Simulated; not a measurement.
**Run report: Sn, geometry relaxation (part 1 of 2)**

The run: geometry relaxation of Sn (2 atoms in the cell). Method and program: DFT LDA, scalar-relativistic, plane waves, PAW, no spin polarisation.

The structure derives from an entry of the Crystallography Open Database. It belongs to a series of runs on one base structure; here: relaxed at 35 GPa. Figures and captions count atoms from 1; the log counts them from 0 in places.

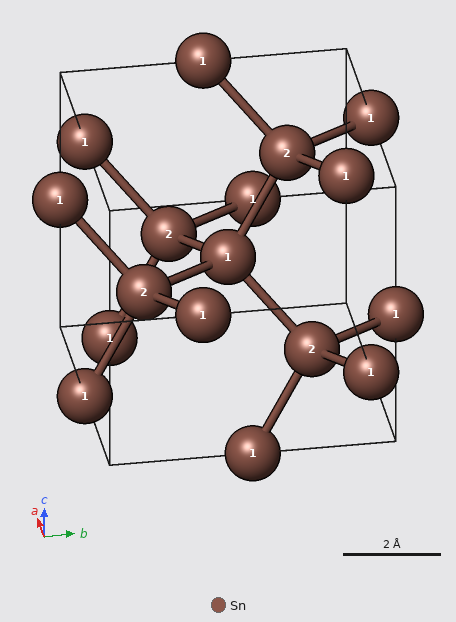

Figure 1. The input geometry (ball-and-stick view of the cell 4 times as large as that of the calculation, set on its symmetry axes, seen at an oblique angle; atoms are numbered from 1 in the order of the input).

### Results in brief

- outcome: converged
- space group (tolerance 0.01 Å): Fd-3m (227)
- electrons treated: 28
- free energy: −11757.4881 eV
- Fermi energy: 12.877 eV
- gap on the k-point mesh: none (metallic)
- pressure: 35.00 GPa
- final volume: 48.17 Å³
- largest force (length of the vector) at the end: under 0.001 eV/Å
- final cell: a = 4.084 Å, b = 4.084 Å, c = 4.084 Å, α = 60.00°, β = 60.00°, γ = 60.00°
- hardware: 1 thread of AMD EPYC (Zen 3), 64 GiB of memory available, shared host
- wall time: 20 s
- peak memory: 0.4 GiB

Results for this metal are sensitive to the k-point mesh. The cell was relaxed to the target pressure of the input; what is minimised is then the enthalpy E + pV.

### Input file
```yaml
crystal:
  lattice:
    - [0.0, 2.9980607997, 2.9980607997]
    - [2.9980607997, 0.0, 2.9980607997]
    - [2.9980607997, 2.9980607997, 0.0]
  atoms:
    - { symbol: Sn, position: [0.5, 0.5, 0.5] }
    - { symbol: Sn, position: [0.75, 0.75, 0.75] }
basis:
  ecutwfc: 420
kpoints:
  mp_grid: { grid: [12, 12, 12] }
hamiltonian:
  xc: lda
scf:
  occupations: { method: fermi_dirac, width: 0.15 }
output:
  forces: true
  stress: true
  eigenvalues: true
relax:
  adjacent_minimum: "off"
  f_tol: 0.001
  max_steps: 60
  cell: { stress_tol: 0.02, p_target: 35.0 }
```

Command:
```bash
dft run input.yaml --threads 1 --pin off --max-ram 3072MiB --backend cpu --events-out ev --progress --plain --runs-dir out
```

### Output
```
Engine: dft, x86_64-unknown-linux-gnu
Pseudopotentials: kind: paw
Pseudopotential: Sn, paw, valence charge 14, recommended cutoff 420 eV (normal), Sn.paw
Functional definition: SPW92
  exchange = slater_x
  correlation = pw_c
Crystal: 2 atoms, lattice volume = 53.895 Å³
Basis set: ecut = 420 eV, 1067 PW (Γ)
Bands: 18, of which v1, the nominal top of the filled ones, is band 14 counted from 1 (13 counted from 0)
Symmetry: 48 space group operations
Space group: Fd-3m (ITA 227), of the structure as read, at distance tolerance 3.8e-5 Å
k-points: 72 of 1728
Non-local potential: Sn, projectors of the file, l = 0: 2, l = 1: 2, l = 2: 2, l = 3: 2
PAW form: soft (Blöchl's): semilocal exchange-correlation on the pseudo side does not see the compensation charge
PAW frozen core: Sn, regenerated for the run's functional, and the local potential with it (the file was generated under x = pbe(κ = 0.804, μ = 0.2195149727645171), c = pbe(β = 0.06672455060314922))
PAW one-centre angular grid: Sn, 590 points (default); XC on 64 Gauss nodes
Initial density: superposition of atomic densities (neutral atoms: chi_scale 0, normalization atom), corrected by the library's trained network
Initial wavefunctions: pseudopotential atomic-orbital guess
Functional: x = slater, c = lda
SCF iter   1: F=—  HF=-11758.412952 eV  |F-HF|=—  |Δ(HF+E_count)|=         —  Δρ=6.93e-3  dr2=1.11e-2  ethr=1.77e-3  ⟨swp⟩=5.4  Hψ=6419  notcnv=0
preconditioner: auto → Kerker (q_TF=auto, 2.446 Å⁻¹)  [metal: Δε(μ)=0.199 eV  Ē_g=21.045 eV  σ=0.150 eV  W_gap=0.29  n_scr=14 (ndim 8)  ℏωp=26.8 eV  f_vac=0.030  D(μ)=0.11/eV (n_scr^D=0)]
SCF iter   2: F=—  HF=-11758.408554 eV  |F-HF|=—  |Δ(HF+E_count)|=   4.40e-3  Δρ=3.12e-3  dr2=2.63e-3  ethr=3.97e-5  ⟨swp⟩=2.8  Hψ=2827  notcnv=0
SCF iter   3: F=—  HF=-11758.407675 eV  |F-HF|=—  |Δ(HF+E_count)|=   8.78e-4  Δρ=7.09e-4  dr2=3.36e-4  ethr=9.39e-6  ⟨swp⟩=2.0  Hψ=2276  notcnv=0
SCF iter   4: F=—  HF=-11758.407550 eV  |F-HF|=—  |Δ(HF+E_count)|=   1.26e-4  Δρ=1.55e-4  dr2=2.84e-5  ethr=1.20e-6  ⟨swp⟩=2.0  Hψ=1562  notcnv=0
SCF iter   5: F=—  HF=-11758.407541 eV  |F-HF|=—  |Δ(HF+E_count)|=   8.94e-6  Δρ=3.47e-5  dr2=9.53e-7  ethr=1.01e-7  ⟨swp⟩=2.0  Hψ=1594  notcnv=0
SCF iter   6: F=-11758.407541 eV  HF=-11758.407541 eV  |F-HF|=2.81e-8  |Δ(HF+E_count)|=   5.56e-7  Δρ=1.01e-5  dr2=5.50e-8  ethr=3.57e-10  ⟨swp⟩=6.6  Hψ=6463  notcnv=0
SCF 1 converged in 6 iterations: F = -11758.407541 eV  dr2 = 5.50e-8
  greatest PAW one-centre occupation: 0.991 electrons in one spin orbital (limit 2), on the Sn atom at site 1 (counted from 0), in its partial waves of l = 2
relax step   1: F+E_penalty+E_count = -11758.40754129 eV  Δ(F+E_penalty+E_count) = +0.000e0 eV  max|allowed force component| = 3.469e-18 eV/Å  Δτ_max = 0.0000 Å  P = +17.990 GPa  Ω = 53.895 Å³  (6 SCF iters, dr2 threshold 1.00e-7 eV, accepted)
Crystal: 2 atoms, lattice volume = 46.391 Å³
Basis set: ecut = 420 eV, 893 PW (Γ)
Initial density: handed on by an earlier stage of this run
Initial wavefunctions: those handed on with the density
iter 1 solved again at ethr=5.48e-5 eV; its pass at ethr=3.10e-3 eV (dr2=1.53e-2 eV) is discarded
SCF iter   1: F=—  HF=-11757.063230 eV  |F-HF|=—  |Δ(HF+E_count)|=         —  Δρ=6.24e-3  dr2=1.58e-2  ethr=5.48e-5  ⟨swp⟩=1.8  Hψ=8318  notcnv=0
preconditioner: auto → Kerker (q_TF=auto, 2.508 Å⁻¹)  [metal: Δε(μ)=0.056 eV  Ē_g=21.880 eV  σ=0.150 eV  W_gap=0.09  n_scr=14 (ndim 8)  ℏωp=28.8 eV  f_vac=0.000  D(μ)=0.17/eV (n_scr^D=0)]
SCF iter   2: F=—  HF=-11757.061693 eV  |F-HF|=—  |Δ(HF+E_count)|=   1.54e-3  Δρ=4.02e-3  dr2=7.54e-3  ethr=5.48e-5  ⟨swp⟩=1.0  Hψ=1296  notcnv=0
SCF iter   3: F=—  HF=-11757.060579 eV  |F-HF|=—  |Δ(HF+E_count)|=   1.11e-3  Δρ=6.98e-4  dr2=4.14e-4  ethr=2.69e-5  ⟨swp⟩=1.9  Hψ=1590  notcnv=0
SCF iter   4: F=—  HF=-11757.060554 eV  |F-HF|=—  |Δ(HF+E_count)|=   2.55e-5  Δρ=2.10e-4  dr2=2.91e-5  ethr=1.48e-6  ⟨swp⟩=2.0  Hψ=1560  notcnv=0
SCF iter   5: F=—  HF=-11757.060548 eV  |F-HF|=—  |Δ(HF+E_count)|=   5.40e-6  Δρ=5.05e-5  dr2=5.65e-7  ethr=1.04e-7  ⟨swp⟩=2.0  Hψ=2309  notcnv=0
SCF iter   6: F=-11757.060548 eV  HF=-11757.060548 eV  |F-HF|=1.16e-9  |Δ(HF+E_count)|=   2.11e-7  Δρ=6.21e-6  dr2=1.16e-8  ethr=7.14e-10  ⟨swp⟩=7.0  Hψ=6499  notcnv=0
SCF 2 converged in 6 iterations: F = -11757.060548 eV  dr2 = 1.16e-8
relax step   2: F+E_penalty+E_count = -11757.06054792 eV  Δ(F+E_penalty+E_count) = +1.347e0 eV  max|allowed force component| = 2.082e-17 eV/Å  Δτ_max = 0.0000 Å  P = +42.466 GPa  Ω = 46.391 Å³  energy of the carried Pulay correction = +2.017e-3 eV  (6 SCF iters, dr2 threshold 2.00e-7 eV, accepted)
Crystal: 2 atoms, lattice volume = 48.448 Å³
Basis set: ecut = 420 eV, 941 PW (Γ)
iter 1 solved again at ethr=5.04e-6 eV; its pass at ethr=3.10e-3 eV (dr2=1.41e-3 eV) is discarded
SCF iter   1: F=—  HF=-11757.548973 eV  |F-HF|=—  |Δ(HF+E_count)|=         —  Δρ=1.88e-3  dr2=1.48e-3  ethr=5.04e-6  ⟨swp⟩=2.4  Hψ=8553  notcnv=0
preconditioner: auto → Kerker (q_TF=auto, 2.490 Å⁻¹)  [metal: Δε(μ)=0.125 eV  Ē_g=21.665 eV  σ=0.150 eV  W_gap=0.21  n_scr=14 (ndim 8)  ℏωp=28.2 eV  f_vac=0.019  D(μ)=0.16/eV (n_scr^D=0)]
SCF iter   2: F=—  HF=-11757.548853 eV  |F-HF|=—  |Δ(HF+E_count)|=   1.20e-4  Δρ=1.21e-3  dr2=6.98e-4  ethr=5.04e-6  ⟨swp⟩=1.0  Hψ=1296  notcnv=0
SCF iter   3: F=—  HF=-11757.548787 eV  |F-HF|=—  |Δ(HF+E_count)|=   6.55e-5  Δρ=2.07e-4  dr2=4.12e-5  ethr=2.49e-6  ⟨swp⟩=1.1  Hψ=1342  notcnv=0
SCF iter   4: F=—  HF=-11757.548784 eV  |F-HF|=—  |Δ(HF+E_count)|=   3.03e-6  Δρ=7.59e-5  dr2=4.39e-6  ethr=1.47e-7  ⟨swp⟩=2.0  Hψ=1515  notcnv=0
SCF iter   5: F=-11757.548783 eV  HF=-11757.548783 eV  |F-HF|=3.48e-8  |Δ(HF+E_count)|=   9.09e-7  Δρ=1.76e-5  dr2=6.92e-8  ethr=7.14e-10  ⟨swp⟩=4.9  Hψ=7118  notcnv=0
SCF 3 converged in 5 iterations: F = -11757.548783 eV  dr2 = 6.92e-8
relax step   3: F+E_penalty+E_count = -11757.54878326 eV  Δ(F+E_penalty+E_count) = -4.882e-1 eV  max|allowed force component| = 3.180e-17 eV/Å  Δτ_max = 0.0000 Å  P = +33.957 GPa  Ω = 48.448 Å³  energy of the carried Pulay correction = +1.434e-3 eV  (5 SCF iters, dr2 threshold 2.00e-7 eV, accepted)
Crystal: 2 atoms, lattice volume = 48.186 Å³
iter 1 solved again at ethr=8.01e-8 eV; its pass at ethr=3.10e-3 eV (dr2=2.24e-5 eV) is discarded
SCF iter   1: F=—  HF=-11757.492533 eV  |F-HF|=—  |Δ(HF+E_count)|=         —  Δρ=2.30e-4  dr2=2.16e-5  ethr=8.01e-8  ⟨swp⟩=3.0  Hψ=7756  notcnv=0
preconditioner: auto → Kerker (q_TF=auto, 2.492 Å⁻¹)  [metal: Δε(μ)=0.118 eV  Ē_g=21.682 eV  σ=0.150 eV  W_gap=0.19  n_scr=14 (ndim 8)  ℏωp=28.3 eV  f_vac=0.012  D(μ)=0.16/eV (n_scr^D=0)]
SCF iter   2: F=—  HF=-11757.492531 eV  |F-HF|=—  |Δ(HF+E_count)|=   1.94e-6  Δρ=1.48e-4  dr2=1.03e-5  ethr=7.70e-8  ⟨swp⟩=1.0  Hψ=1296  notcnv=0
SCF iter   3: F=—  HF=-11757.492530 eV  |F-HF|=—  |Δ(HF+E_count)|=   1.10e-6  Δρ=2.48e-5  dr2=5.59e-7  ethr=3.66e-8  ⟨swp⟩=1.7  Hψ=1768  notcnv=0
SCF iter   4: F=-11757.492530 eV  HF=-11757.492530 eV  |F-HF|=8.24e-9  |Δ(HF+E_count)|=   2.97e-8  Δρ=5.61e-6  dr2=2.24e-8  ethr=7.14e-10  ⟨swp⟩=6.6  Hψ=5458  notcnv=0
SCF 4 converged in 4 iterations: F = -11757.492530 eV  dr2 = 2.24e-8
relax step   4: F+E_penalty+E_count = -11757.49253035 eV  Δ(F+E_penalty+E_count) = +5.625e-2 eV  max|allowed force component| = 2.674e-17 eV/Å  Δτ_max = 0.0000 Å  P = +34.950 GPa  Ω = 48.186 Å³  energy of the carried Pulay correction = +1.507e-3 eV  (4 SCF iters, dr2 threshold 2.00e-7 eV, accepted)
Crystal: 2 atoms, lattice volume = 48.173 Å³
iter 1 solved again at ethr=4.39e-10 eV; its pass at ethr=3.10e-3 eV (dr2=1.23e-7 eV) is discarded
SCF iter   1: F=—  HF=-11757.489658 eV  |F-HF|=—  |Δ(HF+E_count)|=         —  Δρ=1.15e-5  dr2=9.40e-8  ethr=4.39e-10  ⟨swp⟩=3.0  Hψ=7685  notcnv=0
preconditioner: auto → Kerker (q_TF=auto, 2.492 Å⁻¹)  [metal: Δε(μ)=0.117 eV  Ē_g=21.685 eV  σ=0.150 eV  W_gap=0.19  n_scr=14 (ndim 8)  ℏωp=28.3 eV  f_vac=0.012  D(μ)=0.16/eV (n_scr^D=0)]
SCF iter   2: F=—  HF=-11757.489658 eV  |F-HF|=—  |Δ(HF+E_count)|=   1.64e-9  Δρ=8.20e-6  dr2=5.30e-8  ethr=3.36e-10  ⟨swp⟩=1.0  Hψ=1296  notcnv=0
SCF iter   3: F=-11757.489658 eV  HF=-11757.489658 eV  |F-HF|=6.91e-10  |Δ(HF+E_count)|=   2.26e-9  Δρ=1.73e-6  dr2=1.91e-9  ethr=2.25e-11  ⟨swp⟩=3.4  Hψ=4896  notcnv=0
SCF 5 converged in 3 iterations: F = -11757.489658 eV  dr2 = 1.91e-9
relax step   5: F+E_penalty+E_count = -11757.48965775 eV  Δ(F+E_penalty+E_count) = +2.873e-3 eV  max|allowed force component| = 9.830e-18 eV/Å  Δτ_max = 0.0000 Å  P = +35.000 GPa  Ω = 48.173 Å³  energy of the carried Pulay correction = +1.511e-3 eV  (3 SCF iters, dr2 threshold 6.31e-9 eV, accepted)
Initial wavefunctions: pseudopotential atomic-orbital guess (no wavefunctions were taken with the density)
iter 1 solved again at ethr=3.66e-8 eV; its pass at ethr=3.10e-3 eV (dr2=1.03e-5 eV) is discarded
SCF iter   1: F=—  HF=-11757.488146 eV  |F-HF|=—  |Δ(HF+E_count)|=         —  Δρ=9.37e-5  dr2=6.27e-7  ethr=3.66e-8  ⟨swp⟩=3.7  Hψ=10494  notcnv=0
preconditioner: auto → Kerker (q_TF=auto, 2.492 Å⁻¹)  [metal: Δε(μ)=0.117 eV  Ē_g=21.686 eV  σ=0.150 eV  W_gap=0.19  n_scr=14 (ndim 8)  ℏωp=28.3 eV  f_vac=0.013  D(μ)=0.16/eV (n_scr^D=0)]
SCF iter   2: F=—  HF=-11757.488146 eV  |F-HF|=—  |Δ(HF+E_count)|=   2.27e-7  Δρ=4.69e-5  dr2=1.51e-7  ethr=2.24e-9  ⟨swp⟩=2.0  Hψ=2140  notcnv=0
SCF iter   3: F=—  HF=-11757.488146 eV  |F-HF|=—  |Δ(HF+E_count)|=   1.64e-7  Δρ=1.09e-5  dr2=1.67e-8  ethr=5.38e-10  ⟨swp⟩=2.0  Hψ=2306  notcnv=0
SCF iter   4: F=—  HF=-11757.488146 eV  |F-HF|=—  |Δ(HF+E_count)|=   3.49e-9  Δρ=8.48e-7  dr2=2.99e-10  ethr=5.95e-11  ⟨swp⟩=2.0  Hψ=1584  notcnv=0
SCF iter   5: F=—  HF=-11757.488146 eV  |F-HF|=—  |Δ(HF+E_count)|=  1.82e-12  Δρ=1.71e-7  dr2=1.82e-11  ethr=1.07e-12  ⟨swp⟩=2.1  Hψ=2331  notcnv=0
SCF iter   6: F=-11757.488146 eV  HF=-11757.488146 eV  |F-HF|=1.82e-12  |Δ(HF+E_count)|=  7.28e-12  Δρ=4.20e-8  dr2=1.33e-12  ethr=1.00e-12  ⟨swp⟩=5.9  Hψ=5067  notcnv=0
SCF 6 converged in 6 iterations: F = -11757.488146 eV  dr2 = 1.33e-12
relax step   6: F+E_penalty+E_count = -11757.48814619 eV  Δ(F+E_penalty+E_count) = +1.512e-3 eV  max|allowed force component| = 3.469e-17 eV/Å  Δτ_max = 0.0000 Å  P = +34.999 GPa  Ω = 48.173 Å³  stress off target by 5.61e-4 GPa  SCF on the basis re-selected at this cell (its energy is not comparable with the rows above)  (6 SCF iters)
```
